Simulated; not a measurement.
```
Mg Rh
1.0
     0.00000    0.00000   -4.36435
     0.00000   -4.48824    0.00000
    -3.17367    0.00000    0.00000
Mg Rh
2 2
Cartesian
  -1.5868 -2.2441 0.0000
  -1.5868 0.0000 -2.1822
  0.0000 -2.2441 -2.1822
  0.0000 0.0000 0.0000
```

Space group Cmmm; computed pressure about −2 GPa in this cell; computed without spin polarisation.

The calculation used DFT PBE, scalar-relativistic, plane waves, PAW.

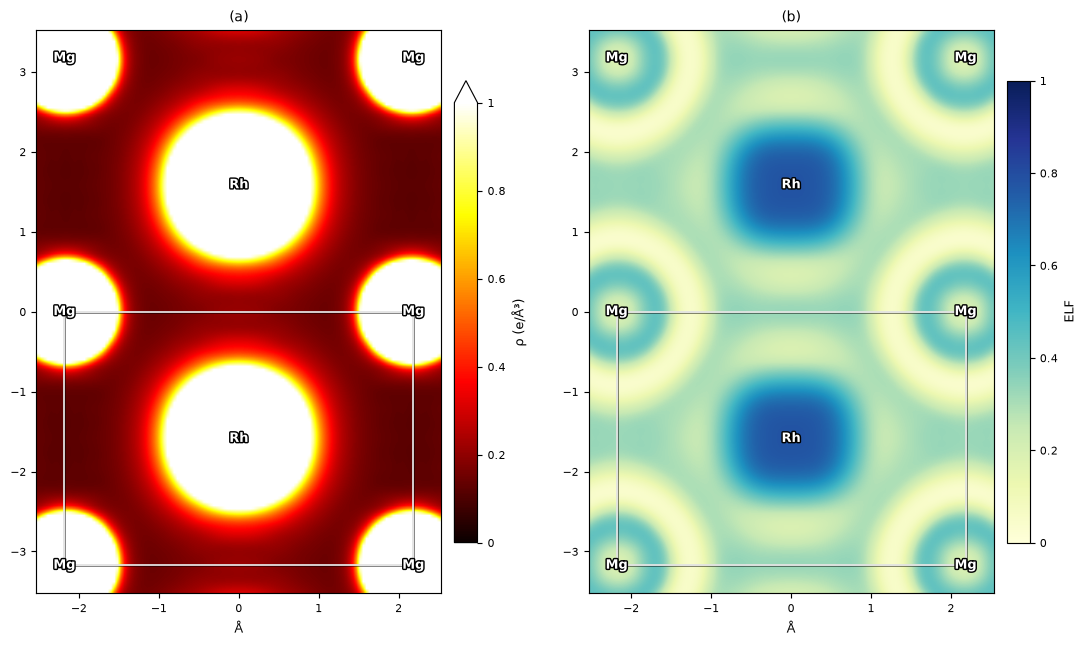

MgRh. (a) valence electron density; (b) ELF on the (010) plane of the conventional cell.

In a PAW calculation such maps are meaningful between the atoms, not at the nuclei.

Interpret the plot.

Answer. Atoms in the plane: Mg and Rh.
Mg–Rh (2.70 Å): the density is about 0.25 e/Å³ at the midpoint; the ELF is about 0.30 at the midpoint: no shared electron pair shows on this line.
Between the atoms the lowest density in this plane is 0.12 e/Å³.
The features right at Rh lie inside the PAW spheres, where the map follows smoothed inner orbitals and isn't to be read closely.

Does the calculation make it a metal, or give it a gap?

Answer. It is metallic or semimetallic at this level of theory: no gap opens.

Timing: the PBE cell relaxation behind this (2 atoms in its input) took 8 s of wall time on 2 threads of Intel Xeon 6975P-C (Granite Rapids), with a peak memory of 0.48 GiB. The command was `dft run input.yaml --threads 2 --pin off --max-ram 5120MiB --backend cpu --events-out ev --progress --plain --runs-dir out`. The host was shared with other jobs. The program was a development build.
